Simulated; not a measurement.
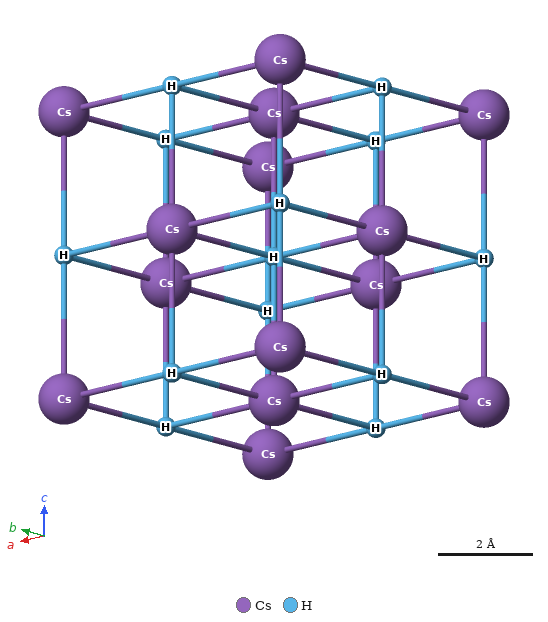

Fig. 1: The structure (ball-and-stick view of the cell 4 times as large as that of the calculation, set on its symmetry axes, seen at an oblique angle).

**Run report: CsH, field-gradient calculation**

System: CsH (Fm-3m, 2 atoms in the cell).
Method: DFT, PBE, plane waves, PAW, no spin polarisation.

**The input**
```yaml
crystal:
  lattice:
    - [0.0, 3.188, 3.188]
    - [3.188, 0.0, 3.188]
    - [3.188, 3.188, 0.0]
  atoms:
    - { symbol: Cs, position: [0.0, 0.0, 0.0] }
    - { symbol: H, position: [0.5, 0.5, 0.5] }
kpoints:
  mp_grid: { grid: [8, 8, 8] }
scf:
  occupations: { method: fermi_dirac, width: 0.02 }
hamiltonian:
  xc: pbe
  pseudopotentials: { kind: paw }
output:
  forces: true
  stress: true
  populations: true
  efg:
    quadrupole_moments_barn: { Cs: -0.00343, H: 0.00285783 }
    contact_densities: true
basis:
  ecutwfc: "450 eV"
```

Machine: 1 thread of Intel Xeon @ 2.90GHz (Ice Lake), 10 GiB of memory available, shared host.

Run as:
```bash
dft run input.yaml --threads 1 --pin off --max-ram 2560MiB --backend cpu --events-out ev --progress --plain --runs-dir out
```

**Output**
```
Cs: output.efg is read without spin–orbit coupling, which moves field gradients at and beside such atoms by some per cent and up to a factor of two; PAW files take it under magnetization.noncollinear and magnetization.spin_orbit
Engine: dft, x86_64-unknown-linux-gnu
Pseudopotentials: kind: paw
Pseudopotential: Cs, paw, valence charge 9, recommended cutoff 420 eV (normal), Cs.paw
Pseudopotential: H, paw, valence charge 1, recommended cutoff 420 eV (normal), H.paw
Functional definition: PBE
  parameter kappa = 0.804
  parameter beta = 0.06672455060314922
  exchange = pbe_x(kappa = kappa, mu = beta*pi^2/3)
  correlation = pbe_c(beta = beta)
Crystal: 2 atoms, lattice volume = 64.801 Å³
Basis set: ecut = 450 eV, 1411 PW (Γ), exchange–correlation on 64×64×64 points (8 copies of the dense FFT grid, shifted against one another)
Bands: 9, of which v1, the nominal top of the filled ones, is band 5 counted from 1 (4 counted from 0)
Symmetry: 48 space group operations
Space group: Fm-3m (ITA 225), of the structure as read, at distance tolerance 4.0e-5 Å
k-points: 29 of 512
Non-local potential: Cs, projectors of the file, l = 0: 3, l = 1: 2, l = 2: 2, l = 3: 2
Non-local potential: H, projectors of the file, l = 0: 2, l = 1: 1
PAW form: soft (Blöchl's): semilocal exchange-correlation on the pseudo side does not see the compensation charge
PAW one-centre angular grid: Cs, 194 points (default); XC on 64 Gauss nodes
PAW one-centre angular grid: H, 110 points (default); XC on 64 Gauss nodes
Initial density: superposition of atomic densities (neutral atoms: chi_scale 0, normalization atom), corrected by the library's trained network
Initial wavefunctions: pseudopotential atomic-orbital guess
Functional: x = pbe(κ = 0.804, μ = 0.2195149727645171), c = pbe(β = 0.06672455060314922)
SCF iter   1: F=—  HF=-5686.956510 eV  |F-HF|=—  |Δ(HF+E_count)|=         —  Δρ=4.51e-4  dr2=1.84e-4  ethr=1.77e-3  ⟨swp⟩=6.7  Hψ=2234  notcnv=0
preconditioner: auto → none  [insulator: Δε(μ)=2.335 eV  Ē_g=11.467 eV  σ=0.020 eV  W_gap=1.00  n_scr=14 (ndim 8)  ℏωp=13.0 eV  f_vac=0.018  D(μ)=0.00/eV (n_scr^D=0)  ε∞_Penn≈2.3]
SCF iter   2: F=—  HF=-5686.956809 eV  |F-HF|=—  |Δ(HF+E_count)|=   2.99e-4  Δρ=1.85e-4  dr2=1.70e-5  ethr=1.84e-6  ⟨swp⟩=2.1  Hψ=679  notcnv=0
SCF iter   3: F=—  HF=-5686.956833 eV  |F-HF|=—  |Δ(HF+E_count)|=   2.41e-5  Δρ=9.25e-5  dr2=3.58e-6  ethr=1.70e-7  ⟨swp⟩=2.0  Hψ=314  notcnv=0
SCF iter   4: F=—  HF=-5686.956855 eV  |F-HF|=—  |Δ(HF+E_count)|=   2.16e-5  Δρ=2.50e-5  dr2=5.17e-7  ethr=3.58e-8  ⟨swp⟩=2.0  Hψ=385  notcnv=0
SCF iter   5: F=—  HF=-5686.956855 eV  |F-HF|=—  |Δ(HF+E_count)|=   1.10e-7  Δρ=1.54e-5  dr2=1.95e-7  ethr=5.17e-9  ⟨swp⟩=1.1  Hψ=263  notcnv=0
SCF iter   6: F=-5686.956855 eV  HF=-5686.956855 eV  |F-HF|=8.62e-9  |Δ(HF+E_count)|=   5.00e-8  Δρ=4.69e-6  dr2=1.87e-8  ethr=1.00e-9  ⟨swp⟩=4.3  Hψ=904  notcnv=0
SCF 1 converged in 6 iterations: F = -5686.956855 eV  dr2 = 1.87e-8
  greatest PAW one-centre occupation: 0.926 electrons in one spin orbital (limit 2), on the Cs atom at site 0 (counted from 0), in its partial waves of l = 0
SCF converged after 6 iterations
Free energy (F): -5686.956855 eV
Harris-Foulkes:  -5686.956855 eV  (|F-HF|=8.62e-9)
Internal energy: -5686.956855 eV  (E = F + TS)
E sigma→0 (E₀):  -5686.956855 eV
Fermi energy:    4.447114 eV
--- Per-component energies (eV) ---
  E_band       = -60.423567
  E_kinetic    = 155.418858
  E_local      = -265.268010  (includes V_loc(G=0)·N_el)
  E_nonlocal   = 31.414410
  E_hartree    = 88.755321
  E_xc         = -183.467132
  E_vxc        = -138.255690  (∫ρ·V_xc dr)
  E_paw        = -5067.124786  (= ΣΔE_a)
  E_vpaw       = -21.241543  (= ΣTr[D̂ρ^β])
  E_aug_tail   = -0.000787  (compensation charges beyond the density's cutoff)
  E_ewald      = -446.684729
  E_smearing   = -0.000000  (= −TS)
  E_closure    = -0.000000  (closes the sum)
  Σ components = -5686.956855   (vs F -5686.956855, Δ=0.00e0)
--- Forces (eV/Å), atoms counted from 1 ---
  atom   1  Cs     0.00000000     0.00000000    -0.00000000
  atom   2  H      0.00000000    -0.00000000    -0.00000000
  max |Σ_I F_I| component: 1.88e-30 eV/Å
--- Stress (GPa, compression-positive) ---
        0.262986       0.000000      -0.000000
        0.000000       0.262986       0.000000
        0.000000      -0.000000       0.262986
  P = ⅓ Tr σ = 0.2630 GPa (2.630 kbar)
--- PAW observables at the nuclei: V_zz in 10²¹ V/m², potentials from the cell's mean, atoms counted from 1 ---
  atom   1  Cs V_zz =    -0.000000   η = 0.0000   by run symmetry: forbidden   C_q = +0.0000 MHz
            electrostatic potential = -9371.673609 V   contact ρ = 1900610.542222 e/Å³
  atom   2  H  V_zz =    -0.000000   η = 0.0000   by run symmetry: forbidden   C_q = -0.0000 MHz
            electrostatic potential = -42.059116 V   contact ρ = 2.573526 e/Å³
--- Band table (eV; the first three rows and the last of 29) ---
  k-point 0: bands = ["-18.1294", "-4.5959", "-4.5959", "-4.5959", "1.5931", "8.5222", "8.5222", "8.5222", "9.1760"]
  k-point 1: bands = ["-18.1183", "-4.7345", "-4.6097", "-4.6097", "1.8271", "8.0145", "8.6306", "8.6306", "8.9979"]
  k-point 2: bands = ["-18.0912", "-5.0408", "-4.6426", "-4.6426", "2.3883", "6.9348", "8.5508", "8.5508", "9.1890"]
  k-point 28: bands = ["-18.0275", "-5.0912", "-5.0912", "-4.9077", "2.5677", "7.5265", "7.5265", "8.5068", "11.6040"]
--- Löwdin populations: 2 sites ---
  site symbol       q [e]
     0     Cs      8.3084
     1      H      1.6160
  spilling = 0.007560 (of n_electrons = 10.000000)
```

**Key numbers**

- outcome: converged
- space group (tolerance 0.01 Å): Fm-3m (225)
- electrons treated: 10
- free energy: −5686.9569 eV
- Fermi energy: 4.447 eV
- gap on the k-point mesh: 2.33 eV
- pressure: 0.26 GPa
- field gradient V_zz (10²¹ V/m²): zero at all sites
- largest force (length of the vector): under 0.001 eV/Å
- wall time: 2.6 s
- peak memory: 0.44 GiB

**Notes**

Settings chosen away from the usual ones: basis.ecutwfc = "450 eV". The program warns: the field gradients leave out spin–orbit coupling.
